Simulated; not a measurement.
# Al3GaN4: substituted relatives, part 2 of 3

Aim: put other elements on the sites of Al3GaN4 (Ga → Y), relax each crystal within the symmetry of the start, and see how size, gap and stability follow.

DFT r2SCAN, scalar-relativistic, plane waves, PAW. The steps go on from the part before.

## Step 4: Rough relaxation on the coarse mesh (YAl3N4)

Input file input.yaml:

```yaml
crystal:
  lattice:
    - [5.3189907186, 0.0, 6.43622e-05]
    - [0.0, 3.2991867027, 0.0]
    - [-0.0034742241, 0.0, 5.712060442]
  atoms:
    - { symbol: Al, position: [0.5002216619, 0.5, 0.1672550744] }
    - { symbol: Al, position: [0.0006683707, 0.5, 0.8349019373] }
    - { symbol: Al, position: [0.0010043252, 0.0, 0.3316444639] }
    - { symbol: "Y", position: [0.4994946877, 0.0, 0.6662044643] }
    - { symbol: "N", position: [0.1107069788, 0.0, 0.6663170124] }
    - { symbol: "N", position: [0.1226755896, 0.5, 0.1671322917] }
    - { symbol: "N", position: [0.6254135998, 0.5, 0.8406810066] }
    - { symbol: "N", position: [0.6234137862, 0.0, 0.3258647496] }
basis:
  ecutwfc: 500
kpoints:
  mp_grid: { grid: [4, 6, 4] }
hamiltonian:
  xc: r2scan
scf:
  occupations: { method: gaussian, width: 0.1 }
output:
  forces: true
  stress: true
  eigenvalues: true
relax:
  adjacent_minimum: "off"
  f_tol: 0.05
  max_steps: 60
  cell: { stress_tol: 0.5 }
```

Launch:

```sh
dft run input.yaml --threads 2 --pin off --max-ram 5120MiB --backend cpu --events-out ev --progress --plain --runs-dir out
```

The program printed:

```text
Warning: RAYON_NUM_THREADS=2 ignored (pool sized by the plan → 2); use --threads N
Engine: dft, aarch64-unknown-linux-gnu
Pseudopotentials: kind: paw
Pseudopotential: Al, paw, valence charge 3, recommended cutoff 500 eV (meta_gga), Al.paw
Pseudopotential: Y, paw, valence charge 11, recommended cutoff 500 eV (meta_gga), Y.paw
Pseudopotential: N, paw, valence charge 5, recommended cutoff 500 eV (meta_gga), N.paw
Functional definition: r2SCAN
  parameter k0 = 0.174
  parameter k1 = 0.065
  parameter a1 = 4.9479
  exchange = r2scan_x(k0 = k0, k1 = k1, a1 = a1)
  correlation = r2scan_c
Crystal: 8 atoms, lattice volume = 100.237 Å³
Basis set: ecut = 500 eV, 2527 PW (Γ), exchange–correlation on 160×100×180 points (64 copies of the dense FFT grid, shifted against one another)
Bands: 28, of which v1, the nominal top of the filled ones, is band 20 counted from 1 (19 counted from 0)
Symmetry: 2 space group operations
Space group: Pm (ITA 6), of the structure as read, at distance tolerance 4.6e-5 Å
k-points: 40 of 96 (time reversal used)
Non-local potential: Al, projectors of the file, l = 0: 2, l = 1: 2, l = 2: 1
Non-local potential: Y, projectors of the file, l = 0: 3, l = 1: 2, l = 2: 2, l = 3: 1
Non-local potential: N, projectors of the file, l = 0: 2, l = 1: 2, l = 2: 1
PAW form: soft (Blöchl's): semilocal exchange-correlation on the pseudo side does not see the compensation charge
PAW frozen core: Al, regenerated for the run's functional (the file was generated under x = pbe(κ = 0.804, μ = 0.2195149727645171), c = pbe(β = 0.06672455060314922))
PAW frozen core: Y, regenerated for the run's functional (the file was generated under x = pbe(κ = 0.804, μ = 0.2195149727645171), c = pbe(β = 0.06672455060314922))
PAW frozen core: N, regenerated for the run's functional (the file was generated under x = pbe(κ = 0.804, μ = 0.2195149727645171), c = pbe(β = 0.06672455060314922))
PAW one-centre angular grid: Al, 302 points (default); XC on 160 Gauss nodes
PAW one-centre angular grid: Y, 590 points (default); XC on 160 Gauss nodes
PAW one-centre angular grid: N, 302 points (default); XC on 160 Gauss nodes
Initial density: superposition of atomic densities (neutral atoms: chi_scale 0, normalization atom), corrected by the library's trained network
Initial wavefunctions: pseudopotential atomic-orbital guess
Functional: x = r2scan, c = r2scan; τ floored in thin density (d = 2e-4 eV/Å³)
SCF iter   1: F=—  HF=-7030.405577 eV  |F-HF|=—  |Δ(HF+E_count)|=         —  Δρ=7.26e-3  dr2=5.56e-2  dr2_τ=5.15e-1  ethr=1.77e-3  ⟨swp⟩=6.6  Hψ=5774  notcnv=0  defer=1
preconditioner: auto → Resta (q_TF=auto, 2.341 Å⁻¹)  ε∞=3.6  [insulator: Δε(μ)=2.514 eV  Ē_g=14.238 eV  σ=0.100 eV  W_gap=1.00  n_scr=20 (ndim 8)  ℏωp=22.9 eV  f_vac=0.000  D(μ)=0.00/eV (n_scr^D=0)  ε∞_Penn≈3.6]
SCF iter   2: F=—  HF=-7030.660094 eV  |F-HF|=—  |Δ(HF+E_count)|=   2.55e-1  Δρ=4.90e-3  dr2=1.74e-2  dr2_τ=8.28e-4  ethr=1.39e-4  ⟨swp⟩=2.0  Hψ=2453  notcnv=0  defer=107
SCF iter   3: F=—  HF=-7030.658214 eV  |F-HF|=—  |Δ(HF+E_count)|=   1.88e-3  Δρ=1.30e-3  dr2=1.60e-3  dr2_τ=3.56e-4  ethr=4.35e-5  ⟨swp⟩=2.1  Hψ=1554  notcnv=0  defer=107
SCF iter   4: F=—  HF=-7030.658027 eV  |F-HF|=—  |Δ(HF+E_count)|=   1.86e-4  Δρ=5.82e-4  dr2=3.34e-4  dr2_τ=8.03e-5  ethr=3.99e-6  ⟨swp⟩=2.0  Hψ=1653  notcnv=0  defer=107
SCF iter   5: F=—  HF=-7030.657977 eV  |F-HF|=—  |Δ(HF+E_count)|=   5.07e-5  Δρ=1.96e-4  dr2=3.80e-5  dr2_τ=9.73e-7  ethr=8.36e-7  ⟨swp⟩=2.4  Hψ=1549  notcnv=0  defer=107
SCF iter   6: F=—  HF=-7030.657976 eV  |F-HF|=—  |Δ(HF+E_count)|=   9.82e-7  Δρ=5.73e-5  dr2=3.46e-6  dr2_τ=2.47e-7  ethr=9.50e-8  ⟨swp⟩=2.0  Hψ=1516  notcnv=0  defer=107
SCF iter   7: F=—  HF=-7030.657975 eV  |F-HF|=—  |Δ(HF+E_count)|=   3.61e-7  Δρ=1.01e-5  dr2=1.01e-7  dr2_τ=1.61e-8  ethr=8.66e-9  ⟨swp⟩=2.0  Hψ=1533  notcnv=0  defer=107
SCF iter   8: F=-7030.657975 eV  HF=-7030.657975 eV  |F-HF|=6.22e-10  |Δ(HF+E_count)|=   2.10e-8  Δρ=2.39e-6  dr2=6.41e-9  dr2_τ=3.04e-10  ethr=2.50e-10  ⟨swp⟩=9.8  Hψ=4532  notcnv=0
SCF 1 converged in 8 iterations: F = -7030.657975 eV  dr2 = 6.41e-9
relax step   1: F+E_penalty+E_count = -7030.65797544 eV  Δ(F+E_penalty+E_count) = +0.000e0 eV  max|allowed force component| = 4.355e0 eV/Å  Δτ_max = 0.0000 Å  P = +0.080 GPa  Ω = 100.237 Å³  (8 SCF iters, dr2 threshold 1.00e-7 eV, accepted)
Crystal: 8 atoms, lattice volume = 100.796 Å³
Basis set: ecut = 500 eV, 2543 PW (Γ), exchange–correlation on 160×100×180 points (64 copies of the dense FFT grid, shifted against one another)
Initial density: handed on by an earlier stage of this run
Initial wavefunctions: those handed on with the density
iter 1 solved again at ethr=2.20e-3 eV; its pass at ethr=3.10e-3 eV (dr2=8.81e-1 eV) is discarded
SCF iter   1: F=—  HF=-7032.033419 eV  |F-HF|=—  |Δ(HF+E_count)|=         —  Δρ=2.10e-2  dr2=8.81e-1  dr2_τ=1.89e0  ethr=2.20e-3  ⟨swp⟩=1.0  Hψ=7294  notcnv=0
preconditioner: auto → Resta (q_TF=auto, 2.339 Å⁻¹)  ε∞=3.6  [insulator: Δε(μ)=2.491 eV  Ē_g=14.099 eV  σ=0.100 eV  W_gap=1.00  n_scr=20 (ndim 8)  ℏωp=22.8 eV  f_vac=0.000  D(μ)=0.00/eV (n_scr^D=0)  ε∞_Penn≈3.6]
SCF iter   2: F=—  HF=-7031.942138 eV  |F-HF|=—  |Δ(HF+E_count)|=   9.13e-2  Δρ=9.40e-3  dr2=1.16e-1  dr2_τ=1.19e-2  ethr=2.20e-3  ⟨swp⟩=3.1  Hψ=1938  notcnv=0  defer=1
SCF iter   3: F=—  HF=-7031.918711 eV  |F-HF|=—  |Δ(HF+E_count)|=   2.34e-2  Δρ=3.53e-3  dr2=1.26e-2  dr2_τ=2.69e-3  ethr=2.90e-4  ⟨swp⟩=2.2  Hψ=1978  notcnv=0  defer=23
SCF iter   4: F=—  HF=-7031.917298 eV  |F-HF|=—  |Δ(HF+E_count)|=   1.41e-3  Δρ=1.06e-3  dr2=9.59e-4  dr2_τ=6.15e-5  ethr=3.15e-5  ⟨swp⟩=2.5  Hψ=1759  notcnv=0  defer=24
SCF iter   5: F=—  HF=-7031.917556 eV  |F-HF|=—  |Δ(HF+E_count)|=   2.58e-4  Δρ=3.32e-4  dr2=1.09e-4  dr2_τ=2.24e-5  ethr=2.40e-6  ⟨swp⟩=2.0  Hψ=1653  notcnv=0  defer=24
SCF iter   6: F=—  HF=-7031.917550 eV  |F-HF|=—  |Δ(HF+E_count)|=   6.03e-6  Δρ=9.43e-5  dr2=7.19e-6  dr2_τ=8.84e-7  ethr=2.73e-7  ⟨swp⟩=2.0  Hψ=1667  notcnv=0  defer=25
SCF iter   7: F=-7031.917552 eV  HF=-7031.917552 eV  |F-HF|=7.89e-8  |Δ(HF+E_count)|=   1.69e-6  Δρ=2.38e-5  dr2=5.33e-7  dr2_τ=6.92e-8  ethr=2.00e-9  ⟨swp⟩=9.5  Hψ=5562  notcnv=0
SCF 2 converged in 7 iterations: F = -7031.917552 eV  dr2 = 5.33e-7
relax step   2: F+E_penalty+E_count = -7031.91755183 eV  Δ(F+E_penalty+E_count) = -1.260e0 eV  max|allowed force component| = 1.100e0 eV/Å  Δτ_max = 0.1954 Å  P = -6.069 GPa  Ω = 100.796 Å³  energy of the carried Pulay correction = -1.478e-4 eV  (7 SCF iters, dr2 threshold 8.00e-7 eV, accepted)
Crystal: 8 atoms, lattice volume = 96.771 Å³
Basis set: ecut = 500 eV, 2437 PW (Γ), exchange–correlation on 160×100×180 points (64 copies of the dense FFT grid, shifted against one another)
iter 1 solved again at ethr=5.65e-4 eV; its pass at ethr=3.10e-3 eV (dr2=2.26e-1 eV) is discarded
SCF iter   1: F=—  HF=-7032.074574 eV  |F-HF|=—  |Δ(HF+E_count)|=         —  Δρ=1.36e-2  dr2=2.31e-1  dr2_τ=3.73e-1  ethr=5.65e-4  ⟨swp⟩=1.1  Hψ=6704  notcnv=0
preconditioner: auto → Resta (q_TF=auto, 2.355 Å⁻¹)  ε∞=3.6  [insulator: Δε(μ)=2.952 eV  Ē_g=14.405 eV  σ=0.100 eV  W_gap=1.00  n_scr=20 (ndim 8)  ℏωp=23.3 eV  f_vac=0.000  D(μ)=0.00/eV (n_scr^D=0)  ε∞_Penn≈3.6]
SCF iter   2: F=—  HF=-7032.092402 eV  |F-HF|=—  |Δ(HF+E_count)|=   1.78e-2  Δρ=4.39e-3  dr2=1.42e-2  dr2_τ=6.05e-3  ethr=5.65e-4  ⟨swp⟩=2.1  Hψ=2020  notcnv=0  defer=1
SCF iter   3: F=—  HF=-7032.092091 eV  |F-HF|=—  |Δ(HF+E_count)|=   3.11e-4  Δρ=2.06e-3  dr2=2.92e-3  dr2_τ=2.43e-4  ethr=3.54e-5  ⟨swp⟩=2.0  Hψ=1848  notcnv=0  defer=1
SCF iter   4: F=—  HF=-7032.092103 eV  |F-HF|=—  |Δ(HF+E_count)|=   1.15e-5  Δρ=4.07e-4  dr2=1.53e-4  dr2_τ=2.80e-5  ethr=7.31e-6  ⟨swp⟩=2.8  Hψ=1925  notcnv=0  defer=1
SCF iter   5: F=—  HF=-7032.092122 eV  |F-HF|=—  |Δ(HF+E_count)|=   1.91e-5  Δρ=1.58e-4  dr2=2.09e-5  dr2_τ=3.49e-6  ethr=3.82e-7  ⟨swp⟩=2.0  Hψ=1624  notcnv=0  defer=1
SCF iter   6: F=—  HF=-7032.092125 eV  |F-HF|=—  |Δ(HF+E_count)|=   3.15e-6  Δρ=3.84e-5  dr2=1.17e-6  dr2_τ=1.62e-7  ethr=5.22e-8  ⟨swp⟩=2.0  Hψ=1642  notcnv=0  defer=1
SCF iter   7: F=-7032.092125 eV  HF=-7032.092125 eV  |F-HF|=3.09e-8  |Δ(HF+E_count)|=   2.72e-7  Δρ=9.72e-6  dr2=8.42e-8  dr2_τ=1.01e-8  ethr=2.00e-9  ⟨swp⟩=6.8  Hψ=5022  notcnv=0
SCF 3 converged in 7 iterations: F = -7032.092125 eV  dr2 = 8.42e-8
relax step   3: F+E_penalty+E_count = -7032.09212534 eV  Δ(F+E_penalty+E_count) = -1.746e-1 eV  max|allowed force component| = 4.172e-1 eV/Å  Δτ_max = 0.0635 Å  P = +0.765 GPa  Ω = 96.771 Å³  energy of the carried Pulay correction = +9.356e-4 eV  (7 SCF iters, dr2 threshold 8.00e-7 eV, accepted)
Crystal: 8 atoms, lattice volume = 97.076 Å³
Basis set: ecut = 500 eV, 2449 PW (Γ), exchange–correlation on 160×100×180 points (64 copies of the dense FFT grid, shifted against one another)
iter 1 solved again at ethr=1.43e-5 eV; its pass at ethr=3.10e-3 eV (dr2=5.73e-3 eV) is discarded
SCF iter   1: F=—  HF=-7032.102915 eV  |F-HF|=—  |Δ(HF+E_count)|=         —  Δρ=2.06e-3  dr2=5.79e-3  dr2_τ=1.89e-2  ethr=1.43e-5  ⟨swp⟩=2.6  Hψ=5979  notcnv=0
preconditioner: auto → Resta (q_TF=auto, 2.354 Å⁻¹)  ε∞=3.6  [insulator: Δε(μ)=2.767 eV  Ē_g=14.285 eV  σ=0.100 eV  W_gap=1.00  n_scr=20 (ndim 8)  ℏωp=23.2 eV  f_vac=0.000  D(μ)=0.00/eV (n_scr^D=0)  ε∞_Penn≈3.6]
SCF iter   2: F=—  HF=-7032.103433 eV  |F-HF|=—  |Δ(HF+E_count)|=   5.19e-4  Δρ=9.06e-4  dr2=7.94e-4  dr2_τ=1.10e-4  ethr=1.43e-5  ⟨swp⟩=2.1  Hψ=1662  notcnv=0
SCF iter   3: F=—  HF=-7032.103297 eV  |F-HF|=—  |Δ(HF+E_count)|=   1.37e-4  Δρ=3.63e-4  dr2=1.20e-4  dr2_τ=1.66e-5  ethr=1.99e-6  ⟨swp⟩=2.4  Hψ=1624  notcnv=0
SCF iter   4: F=—  HF=-7032.103290 eV  |F-HF|=—  |Δ(HF+E_count)|=   6.24e-6  Δρ=9.05e-5  dr2=7.22e-6  dr2_τ=7.14e-7  ethr=3.00e-7  ⟨swp⟩=2.0  Hψ=1624  notcnv=0
SCF iter   5: F=—  HF=-7032.103292 eV  |F-HF|=—  |Δ(HF+E_count)|=   1.92e-6  Δρ=3.39e-5  dr2=1.06e-6  dr2_τ=2.02e-7  ethr=2.00e-9  ⟨swp⟩=7.0  Hψ=5296  notcnv=0
SCF iter   6: F=-7032.103292 eV  HF=-7032.103292 eV  |F-HF|=1.55e-10  |Δ(HF+E_count)|=   1.26e-8  Δρ=8.64e-6  dr2=5.91e-8  dr2_τ=8.27e-9  ethr=2.00e-9  ⟨swp⟩=5.0  Hψ=4273  notcnv=0
SCF 4 converged in 6 iterations: F = -7032.103292 eV  dr2 = 5.91e-8
relax step   4: F+E_penalty+E_count = -7032.10329236 eV  Δ(F+E_penalty+E_count) = -1.117e-2 eV  max|allowed force component| = 1.483e-1 eV/Å  Δτ_max = 0.0141 Å  P = +0.076 GPa  Ω = 97.076 Å³  energy of the carried Pulay correction = +8.520e-4 eV  (6 SCF iters, dr2 threshold 8.00e-7 eV, accepted)
Crystal: 8 atoms, lattice volume = 97.148 Å³
Basis set: ecut = 500 eV, 2451 PW (Γ), exchange–correlation on 160×100×180 points (64 copies of the dense FFT grid, shifted against one another)
iter 1 solved again at ethr=5.78e-6 eV; its pass at ethr=3.10e-3 eV (dr2=2.31e-3 eV) is discarded
SCF iter   1: F=—  HF=-7032.102465 eV  |F-HF|=—  |Δ(HF+E_count)|=         —  Δρ=1.46e-3  dr2=2.34e-3  dr2_τ=1.23e-2  ethr=5.78e-6  ⟨swp⟩=2.8  Hψ=6096  notcnv=0
preconditioner: auto → Resta (q_TF=auto, 2.353 Å⁻¹)  ε∞=3.6  [insulator: Δε(μ)=2.776 eV  Ē_g=14.294 eV  σ=0.100 eV  W_gap=1.00  n_scr=20 (ndim 8)  ℏωp=23.2 eV  f_vac=0.000  D(μ)=0.00/eV (n_scr^D=0)  ε∞_Penn≈3.6]
SCF iter   2: F=—  HF=-7032.105400 eV  |F-HF|=—  |Δ(HF+E_count)|=   2.93e-3  Δρ=7.37e-4  dr2=4.81e-4  dr2_τ=3.28e-5  ethr=5.78e-6  ⟨swp⟩=2.0  Hψ=1911  notcnv=0
SCF iter   3: F=—  HF=-7032.105308 eV  |F-HF|=—  |Δ(HF+E_count)|=   9.14e-5  Δρ=2.26e-4  dr2=4.58e-5  dr2_τ=1.04e-5  ethr=1.20e-6  ⟨swp⟩=2.5  Hψ=1828  notcnv=0
SCF iter   4: F=—  HF=-7032.105308 eV  |F-HF|=—  |Δ(HF+E_count)|=   6.48e-7  Δρ=6.92e-5  dr2=2.98e-6  dr2_τ=3.19e-7  ethr=1.14e-7  ⟨swp⟩=2.1  Hψ=1637  notcnv=0
SCF iter   5: F=-7032.105309 eV  HF=-7032.105309 eV  |F-HF|=3.06e-8  |Δ(HF+E_count)|=   1.40e-6  Δρ=1.37e-5  dr2=1.92e-7  dr2_τ=2.82e-8  ethr=2.00e-9  ⟨swp⟩=6.3  Hψ=5175  notcnv=0
SCF 5 converged in 5 iterations: F = -7032.105309 eV  dr2 = 1.92e-7
relax step   5: F+E_penalty+E_count = -7032.10530901 eV  Δ(F+E_penalty+E_count) = -2.017e-3 eV  max|allowed force component| = 2.208e-2 eV/Å  Δτ_max = 0.0135 Å  P = -0.108 GPa  Ω = 97.148 Å³  energy of the carried Pulay correction = +8.324e-4 eV  (5 SCF iters, dr2 threshold 8.00e-7 eV, accepted)
Basis set: ecut = 500 eV, 2451 PW (Γ), exchange–correlation on 160×96×180 points (64 copies of the dense FFT grid, shifted against one another)
Initial wavefunctions: pseudopotential atomic-orbital guess (no wavefunctions were taken with the density)
iter 1 solved again at ethr=8.82e-8 eV; its pass at ethr=3.10e-3 eV (dr2=3.53e-5 eV) is discarded
SCF iter   1: F=—  HF=-7032.104456 eV  |F-HF|=—  |Δ(HF+E_count)|=         —  Δρ=8.26e-5  dr2=7.69e-7  dr2_τ=3.41e-6  ethr=8.82e-8  ⟨swp⟩=3.0  Hψ=8624  notcnv=0
preconditioner: auto → Resta (q_TF=auto, 2.353 Å⁻¹)  ε∞=3.6  [insulator: Δε(μ)=2.767 eV  Ē_g=14.293 eV  σ=0.100 eV  W_gap=1.00  n_scr=20 (ndim 8)  ℏωp=23.2 eV  f_vac=0.000  D(μ)=0.00/eV (n_scr^D=0)  ε∞_Penn≈3.6]
SCF iter   2: F=—  HF=-7032.104460 eV  |F-HF|=—  |Δ(HF+E_count)|=   3.57e-6  Δρ=4.26e-5  dr2=2.01e-7  dr2_τ=2.39e-7  ethr=1.92e-9  ⟨swp⟩=2.0  Hψ=1837  notcnv=0
SCF iter   3: F=—  HF=-7032.104461 eV  |F-HF|=—  |Δ(HF+E_count)|=   8.21e-7  Δρ=5.29e-6  dr2=1.93e-8  dr2_τ=5.55e-9  ethr=5.02e-10  ⟨swp⟩=2.0  Hψ=1914  notcnv=0
SCF iter   4: F=-7032.104461 eV  HF=-7032.104461 eV  |F-HF|=7.68e-10  |Δ(HF+E_count)|=   3.40e-9  Δρ=1.22e-6  dr2=1.22e-9  dr2_τ=1.01e-10  ethr=2.00e-11  ⟨swp⟩=5.7  Hψ=4267  notcnv=0
SCF 6 converged in 4 iterations: F = -7032.104461 eV  dr2 = 1.22e-9
relax step   6: F+E_penalty+E_count = -7032.10446082 eV  Δ(F+E_penalty+E_count) = +8.482e-4 eV  max|allowed force component| = 2.203e-2 eV/Å  Δτ_max = 0.0000 Å  P = -0.104 GPa  Ω = 97.148 Å³  stress off target by 1.64e-1 GPa  SCF on the basis re-selected at this cell (its energy is not comparable with the rows above)  (4 SCF iters)
basis re-selected at this cell: Δ(F+E_penalty+E_count) = +8.482e-4 eV, ΔP = +0.004 GPa vs the last step (what re-selecting the basis moved, of the pressure what is left beyond the Pulay correction that the steps carried, after the strain that the cell walked since its last selection, with what the two solves' SCF thresholds leave and, on support functions, any second-order correction that the steps lacked; it is no measure of the basis error at this ecutwfc). The dense FFT grid was sized anew with the basis: this SCF ran on 40×24×45 points, the steps before it on 40×25×45, so part of this shift can come from that change (see relax.cell in the input reference). This SCF's stress stands 1.64e-1 GPa from its target on what of the cell is left free (relax.cell.stress_tol is 5.00e-1 GPa) and its largest allowed force component is 2.20e-2 eV/Å (relax.f_tol is 5.00e-2 eV/Å): within both
SCF converged after 4 iterations
Free energy (F): -7032.104461 eV
Harris-Foulkes:  -7032.104461 eV  (|F-HF|=7.68e-10)
Internal energy: -7032.104461 eV  (E = F + TS)
E sigma→0 (E₀):  -7032.104461 eV
Fermi energy:    9.606358 eV
--- Per-component energies (eV) ---
  E_band       = -60.636176
  E_kinetic    = 919.398306
  E_local      = -1559.050523  (includes V_loc(G=0)·N_el)
  E_nonlocal   = 256.807285
  E_hartree    = 545.820143
  E_xc         = -526.016184
  E_vxc        = -667.153389  (∫ρ·V_xc dr)
  E_paw        = -4776.991092  (= ΣΔE_a)
  E_vpaw       = -138.809876  (= ΣTr[D̂ρ^β])
  E_aug_tail   = 0.000077  (compensation charges beyond the density's cutoff)
  E_vtau       = 36.531892  (kinetic-family band-sum trace: ∫τ·v_τ [+ j·A + Jᵃ·Aᵃ] dr)
  E_ewald      = -1891.619938
  E_core_change = -0.452536  (= ΣΔE_core)
  E_smearing   = -0.000000  (= −TS)
  E_closure    = -0.000000  (closes the sum)
  Σ components = -7032.104461   (vs F -7032.104461, Δ=0.00e0)
--- Forces (eV/Å), atoms counted from 1 ---
  atom   1  Al    -0.00530075     0.00000000     0.00238695
  atom   2  Al     0.00839821    -0.00000000     0.00484882
  atom   3  Al    -0.01505046     0.00000000    -0.01534676
  atom   4  Y      0.01591010     0.00000000     0.01629518
  atom   5  N      0.00184526     0.00000000     0.00896269
  atom   6  N      0.00964577    -0.00000000    -0.00550403
  atom   7  N     -0.01961975     0.00000000    -0.02202833
  atom   8  N      0.00391286    -0.00000000     0.01038956
  max |Σ_I F_I| component: 2.59e-4 eV/Å
--- Stress (GPa, compression-positive) ---
       -0.085112       0.000000       0.048932
        0.000000      -0.092297       0.000000
        0.048873       0.000000      -0.133651
  P = ⅓ Tr σ = -0.1037 GPa (-1.037 kbar)
--- Band table (eV; the first three rows and the last of 40) ---
  k-point 0: bands = ["-33.2922", "-13.1823", "-12.9382", "-12.5911", "-7.4618", "-5.8836", "-5.6387", "-4.7686", "2.5095", "2.7718", "4.4415", "4.9195", "5.6887", "6.4256", "6.5399", "6.9439", "6.9445", "7.0713", "7.1201", "7.4163", "10.9897", "12.2822", "12.5266", "14.5322", "14.7295", "14.9533", "16.0306", "17.1875"]
  k-point 1: bands = ["-33.2922", "-13.1965", "-12.9385", "-12.5910", "-7.2740", "-6.1017", "-5.5613", "-4.8489", "2.4728", "3.2944", "4.3094", "4.7893", "5.6236", "6.0203", "6.4809", "6.5855", "6.9507", "7.1478", "7.2220", "7.5353", "11.6632", "12.5453", "12.8928", "14.6045", "14.6561", "14.8428", "15.6769", "16.7364"]
  k-point 2: bands = ["-33.2921", "-13.2106", "-12.9388", "-12.5909", "-6.9644", "-6.4499", "-5.4319", "-4.9719", "2.5004", "3.9301", "4.5494", "4.6835", "4.8108", "5.5569", "6.5104", "6.5128", "6.8465", "7.2224", "7.3977", "7.6438", "12.3747", "12.6715", "13.9011", "14.0805", "14.6730", "14.6887", "15.3710", "16.0189"]
  k-point 39: bands = ["-33.1999", "-13.7591", "-12.8945", "-12.8583", "-5.9223", "-5.4073", "-5.1942", "-5.1803", "1.9396", "2.2161", "2.9682", "4.5726", "5.6441", "5.7761", "5.7974", "6.0142", "6.0369", "6.6461", "6.7369", "8.2230", "12.4827", "12.7168", "12.8119", "12.9892", "13.8138", "16.3479", "16.4725", "17.3005"]
--- Relaxed structure (5 steps of the walk, 5 accepted, 1 SCFs on fresh bases) ---
  F+E_penalty+E_count = -7032.10446082 eV   max|allowed force component| = 2.203e-2 eV/Å   (the final SCF, on the basis selected at the relaxed cell)
  cell:  # Å, volume = 97.1477 Å³
    - [5.161912479768333, 0.0, -0.04404973204304601]
    - [0.0, 3.260282796200519, 0.0]
    - [-0.05074645693416022, 0.0, 5.772966299285636]
  atoms:
    - { symbol: Al, position: [0.5084902716820782, 0.5, 0.1641996543392017] }
    - { symbol: Al, position: [-0.005454796225003345, 0.5, 0.846756869454218] }
    - { symbol: Al, position: [-0.0006696615061535867, 0.0, 0.3227330607393448] }
    - { symbol: Y, position: [0.5118233721253407, 0.0, 0.6620907192797586] }
    - { symbol: N, position: [0.06485184849660093, 0.0, 0.6654279964407281] }
    - { symbol: N, position: [0.1318651006392711, 0.5, 0.17083487751558213] }
    - { symbol: N, position: [0.6383964932464421, 0.5, 0.8722530845872962] }
    - { symbol: N, position: [0.6342963714414245, 0.0, 0.2957047378438714] }
```

It took 71 s on 2 threads of Arm Neoverse V2, shared host; peak memory 0.55 GiB.

The steps of the relaxation:

```
step  energy from step 1 (eV/cell)  largest force component (eV/Å)  pressure (GPa)  volume (Å³)
   1                        0.0000                          4.3548            0.08       100.24
   2                       -1.2596                          1.1004           -6.07       100.80
   3                       -1.4342                          0.4172            0.76        96.77
   4                       -1.4453                          0.1483            0.08        97.08
   5                       -1.4473                          0.0221           -0.11        97.15
   6                       -1.4465                          0.0220           -0.10        97.15
```

Step 1 is the start. Step 6 repeats the geometry before it on a plane-wave basis chosen anew for that cell, so its energy need not be comparable with the rows above.

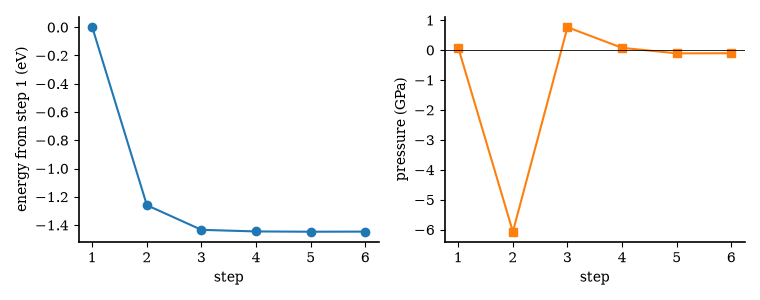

Energy and pressure along the relaxation.

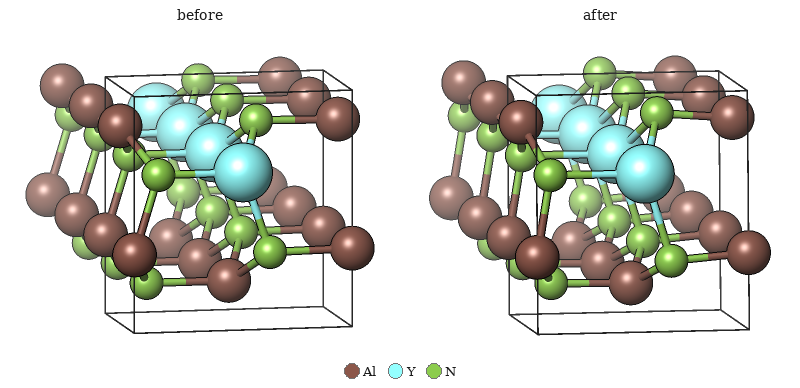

The structure before (left) and after (right) the relaxation, drawn at the same scale.

|  | before | after | change |
| --- | --- | --- | --- |
| a (Å) | 5.319 | 5.162 | -2.9 % |
| b (Å) | 3.299 | 3.260 | -1.2 % |
| c (Å) | 5.712 | 5.773 | +1.1 % |
| β (°) | 90.03 | 90.99 | +1.1 % |
| volume (Å³/atom) | 12.53 | 12.14 | -3.1 % |
| shortest distance (Å) | 1.981 | 1.825 | -7.9 % |
| space group (0.01 Å) | Pm | Pm | same |

Forces and stress were held to the start's 2 operations: a distortion of lower symmetry was not tested.

(Part 2 of 3 ends here.)
